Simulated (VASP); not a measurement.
# Cu2O (Cuprite) with r2SCAN: from relaxation to properties, part 2 of 2

Aim: relax Cu2O (Cuprite) with r2SCAN, compute its properties on that cell and hold them against experiment. Left out of this account: 1 further run (core levels: core levels are not valid at this level). The start is a cell from a database of measured crystal structures.

VASP 6.6.1, plane waves and PAW; the level of theory is named at each step.

So far, gap on the k-mesh (eV): step 2 (full relaxation (r2SCAN)) 0.765; step 5 (density of states (r2SCAN)) 0.765; step 7 (independent-particle dielectric function (r2SCAN)) 0.765; step 8 (starting orbitals for the hybrid) 0.766.

The database entry behind the starting cell differs from later determinations by our own check (0.1 to 0.3 % short, probably kX units), so it need not match the best structure at ambient conditions.

## Step 9: Band structure (HSE06) (continued)

The electronic bands at the labelled points (eV, zero at the valence-band top; v1 is the highest filled band, c1 the lowest empty one):

```
    point     v4     v3     v2     v1    c1    c2    c3     c4
        Γ  -2.26   0.00   0.00   0.00  2.05  2.54  2.54  10.12
        X  -1.72  -1.72  -0.32  -0.32  3.86  3.86  5.68   5.68
        M  -1.75  -1.75  -0.69  -0.69  3.40  3.40  5.54   5.54
        Γ  -2.26   0.00   0.00   0.00  2.05  2.54  2.54  10.12
        R  -0.90  -0.76  -0.76  -0.76  3.86  3.86  3.86   6.83
        X  -1.72  -1.72  -0.32  -0.32  3.86  3.86  5.68   5.68
jump to M  -1.75  -1.75  -0.69  -0.69  3.40  3.40  5.54   5.54
        R  -0.90  -0.76  -0.76  -0.76  3.86  3.86  3.86   6.83
```

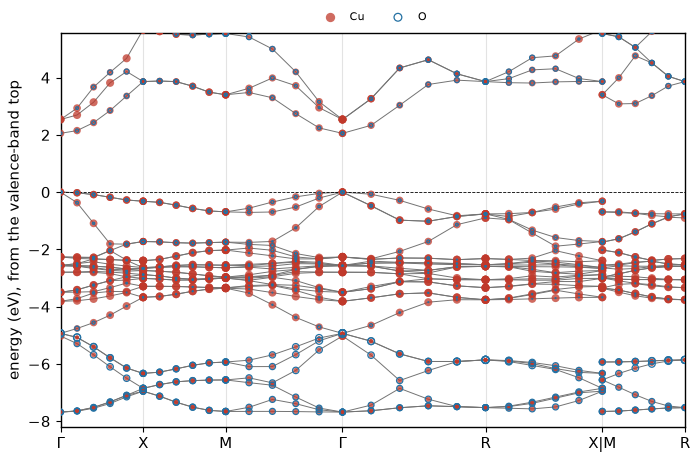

Electronic bands along the path; dots are coloured as in the legend, and their area grows with the weight.

The gap moves by +1.29 eV against r2SCAN, which ran on another mesh.

## Step 10: Bands along the symmetry lines (TB-mBJ)

This step: TB-mBJ; plane waves and PAW (Cu, O) (VASP 6.6.1).

Levels along the symmetry lines show where the bands peak and cross; KPOINTS_OPT computes them in the converged potential. TB-mBJ is a local potential fitted to gaps: it costs far less than a hybrid but gives no energy.

Input file INCAR:

```
SYSTEM = Cu2O
PREC = Accurate
ENCUT = 520
EDIFF = 1E-06
NELM = 150
ISMEAR = 0
SIGMA = 0.05
LREAL = .FALSE.
ALGO = Normal
METAGGA = MBJ
LASPH = .TRUE.
NBANDS = 44
LORBIT = 11
LWAVE = .FALSE.
LCHARG = .FALSE.
KPAR = 4
```

Input file POSCAR:

```
Cu2O
1.0
    4.2600000000      0.0000000000      0.0000000000
    0.0000000000      4.2600000000      0.0000000000
    0.0000000000      0.0000000000      4.2600000000
Cu O
4 2
Direct
    0.2500000000      0.2500000000      0.2500000000
    0.2500000000      0.7500000000      0.7500000000
    0.7500000000      0.7500000000      0.2500000000
    0.7500000000      0.2500000000      0.7500000000
    0.0000000000      0.0000000000      0.0000000000
    0.5000000000      0.5000000000      0.5000000000
```

Input file KPOINTS:

```
Automatic mesh
0
Gamma
5 5 5
0 0 0
```

Input file KPOINTS_OPT:

```
Line mode
16
Line-mode
Reciprocal
  0.00000000   0.00000000   0.00000000 GAMMA
  0.00000000   0.50000000   0.00000000 X

  0.00000000   0.50000000   0.00000000 X
  0.50000000   0.50000000   0.00000000 M

  0.50000000   0.50000000   0.00000000 M
  0.00000000   0.00000000   0.00000000 GAMMA

  0.00000000   0.00000000   0.00000000 GAMMA
  0.50000000   0.50000000   0.50000000 R

  0.50000000   0.50000000   0.50000000 R
  0.00000000   0.50000000   0.00000000 X

  0.50000000   0.50000000   0.00000000 M
  0.50000000   0.50000000   0.50000000 R
```

PAW data sets: Cu and O (PBE family, release 64).

Started as:

```sh
$ mpirun -np 4 vasp_std
```

Wall time 67 s (4 MPI ranks of AMD EPYC 9R45, shared host); peak memory 0.82 GiB.

This functional is a potential without an energy, so its energies, forces and stress mean nothing and are not read.

This step gave:

| Item | Value |
| --- | --- |
| SCF cycles | 62 |
| bands | 44 |
| irreducible k-points | 10 |
| Fermi energy | 6.752 eV |
| least gap on mesh and path | 0.7993 eV |
| least direct gap on mesh and path | 0.7993 eV |

Electronic bands along the path, in eV, zero at the valence-band top; v1 is the highest filled band, c1 the lowest empty one:

```
    point     v4     v3     v2     v1    c1    c2    c3    c4
        Γ  -1.66   0.00   0.00   0.00  0.80  1.82  1.82  8.64
        X  -1.47  -1.47  -0.31  -0.31  2.47  2.47  4.74  4.74
        M  -1.48  -1.48  -0.59  -0.59  2.36  2.36  4.13  4.13
        Γ  -1.66   0.00   0.00   0.00  0.80  1.82  1.82  8.64
        R  -0.80  -0.56  -0.56  -0.56  2.89  2.89  2.89  5.30
        X  -1.47  -1.47  -0.31  -0.31  2.47  2.47  4.74  4.74
jump to M  -1.48  -1.48  -0.59  -0.59  2.36  2.36  4.13  4.13
        R  -0.80  -0.56  -0.56  -0.56  2.89  2.89  2.89  5.30
```

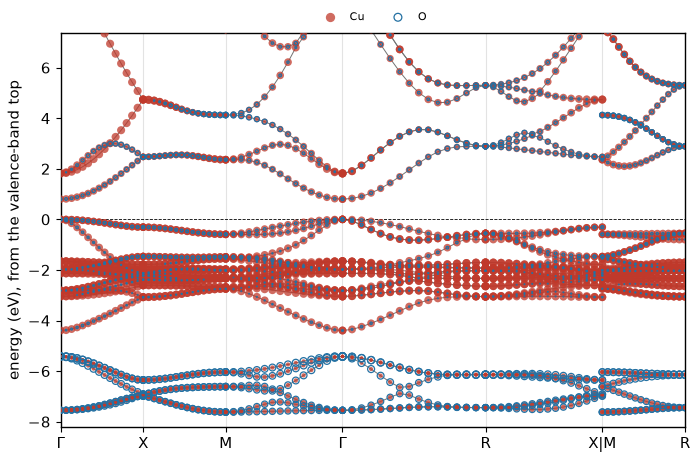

Electronic bands along the path; dots are coloured as in the legend, and their area grows with the weight.

The gap moves by +0.03 eV against r2SCAN.

## Step 11: Results

| Item | Value |
| --- | --- |
| relaxed volume | 12.88 Å³/atom |
| relaxed conventional cell a, b, c | 4.260, 4.260, 4.260 Å |
| space group after relaxing, within 0.02 Å | Pn-3m (No. 224) |
| band gap | 0.765 eV, direct |
| gap among the points of the DOS mesh alone, an upper bound | 0.765 eV |
| highest zone-centre mode | 649 cm⁻¹ |
| strongest peak of ε2, mean over directions | 3.42 eV |
| band gap (HSE06) | 2.05 eV, direct |
| band gap (TB-mBJ) | 0.799 eV, direct |

With r2SCAN, Cu2O (Cuprite) relaxes to 12.88 Å³/atom in space group Pn-3m (held by the symmetry of the run) and has a direct gap of 0.765 eV (2.05 eV with HSE06). Against the listed cell the volume lies under 0.05 %. Bands along the symmetry lines (r2SCAN): The path shows a direct gap of 0.77 eV (valence top at Γ, conduction bottom at Γ). Zone-centre phonons (r2SCAN): The highest mode in this list at Γ, 649.3 cm⁻¹, is mostly motion of O (77 % of the kinetic energy). Band structure (HSE06): On this path the gap is direct, 2.05 eV, with the valence top at Γ and the conduction bottom at Γ. Bands along the symmetry lines (TB-mBJ): On this path the gap is direct, 0.80 eV, with the valence top at Γ and the conduction bottom at Γ. The other levels ran on the cell relaxed with r2SCAN, and without spin-orbit coupling unless named. Semilocal functionals usually underestimate gaps. Modes at Γ alone can't show that the crystal is stable at other wave vectors, and the LO-TO splitting is not included. No search among competing phases was made, and a listed structure need not be the one stable at ambient conditions. All values are for a static lattice at zero temperature.

Comparison with the measured values:

| quantity | measured | r2SCAN | HSE06 | TB-mBJ |
| --- | --- | --- | --- | --- |
| lattice constant a (Å) | 4.268 | 4.260 (-0.2 %) | - | - |
| band gap (direct gap) (eV) | 2.17 | 0.77 (-1.40 eV) | 2.05 (-0.12 eV) | 0.80 (-1.37 eV) |

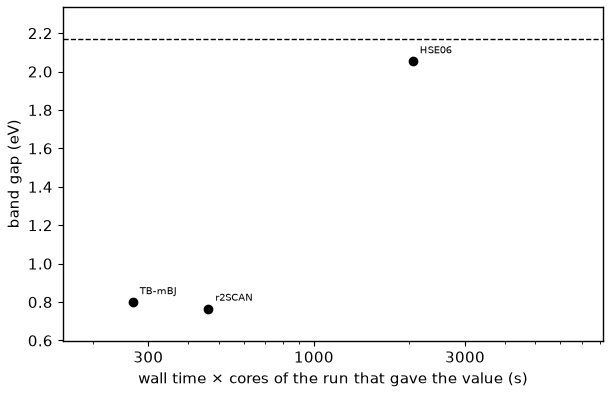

The band gap by level, against the cost of each run; the dashed line is the measured value.

Measured values from arxiv:1311.4701 (2013) and arxiv:2103.03167 (2021).

**Verdict.** The lattice constant a is off by -0.2 %: good agreement. For the band gap, of the levels listed nearest comes HSE06 (-0.12 eV, good agreement) and farthest r2SCAN (-1.40 eV, a clear miss). Zero-point and thermal motion shift the measured gap. The grades are ours: good and fair within 0.7 and 1.5 % for the lattice constant a. For lattice constants the calculation has a static lattice, without zero-point motion or thermal expansion (measured at up to 293 K).

[Lines on the potential files, build, host, timing and source positions are cut from VASP's logs without a mark.]

[Logs are printed without paths, hosts, clocks, repeated set-up lines and the standing remarks that a program may print on its own settings, such as how far it seeks lower states.]

[Hosts, paths, dates, database ids (printed as entryN), source tags and the programs' standing remarks are cut or masked in the printed files.]

[A measured line is paired with the nearest computed mode of its activity, which favours agreement.]

[In band tables of VASP the shares of atoms and orbitals are scaled to a sum of 1 inside the atoms' spheres.]
